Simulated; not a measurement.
# MgH₂: electron bands

MgH₂ (space group P4₂/mnm, No. 136), with a = 4.517 Å and c = 3.021 Å. The plot shows bands computed with PBE (a plane-wave cutoff of 420 eV and 6 × 6 × 8 k-points). Dots are the computed points. Zero is the top of the valence band.

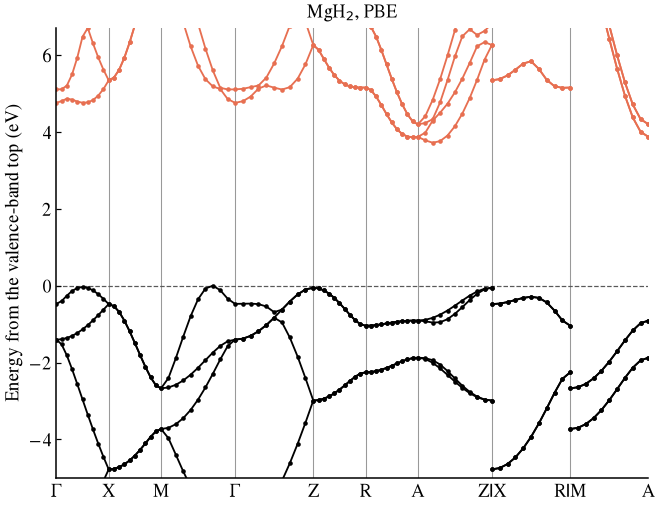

On the lines shown, the highest filled state is between Γ and M (about 30 % of the way from Γ), the lowest empty one between A and Z (about 20 % of the way from A). That makes an indirect gap of 3.72 eV. Vertical transitions start at 4.52 eV, between A and Z (about 30 % of the way from A). Gaps from PBE tend to fall short of measured ones, often by a third or more.

Measured cost: 4.6 s on 1 × NVIDIA H100 80GB HBM3 (shared by up to 6 runs) with 3 threads of AMD EPYC 7R13 (Zen 3), shared host (SCF and bands, PBE, MgH2, 6 atoms, k-mesh 6×6×8, cutoff 420 eV).
